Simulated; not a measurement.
# How the lattice of Rb takes up heat

Rb (space group Fm3̄m, No. 225), a = 7.022 Å. The phonons behind the curve were computed with PBEsol by linear response on a 4 × 4 × 4 mesh of wavevectors (a plane-wave cutoff of 626 eV and 12 × 12 × 12 k-points), at the computed lattice constants.

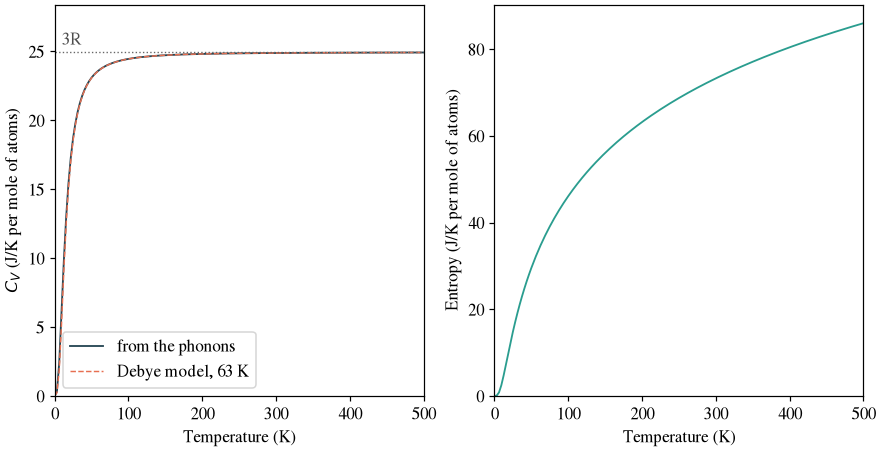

At 300 K the heat capacity is 24.9 J/K per mole of atoms, 100 % of the classical 3R = 24.9. It passes half of the classical value at 15 K. The highest phonon frequency is 51 cm⁻¹, which corresponds to 73 K: far below that temperature the stiffest modes are hardly excited. The dashed line is a Debye model with 63 K, taken from the second moment of the spectrum. It departs most near 9 K, where it is 0.8 J/K lower than the sum over the computed modes. The vibrational entropy at 300 K is 73.3 J/K per mole of atoms. The calculation is harmonic and at constant volume, so a measured heat capacity at constant pressure lies somewhat higher at high temperature.

This is not the usual form of Rb, which has the space group Im3̄m.

Measured cost: 96 s on 4 threads of Arm Neoverse V2, shared host (DFPT phonons, PBEsol, Rb, 1 atom, k-mesh 12×12×12, cutoff 625.9 eV, q-mesh 4×4×4).
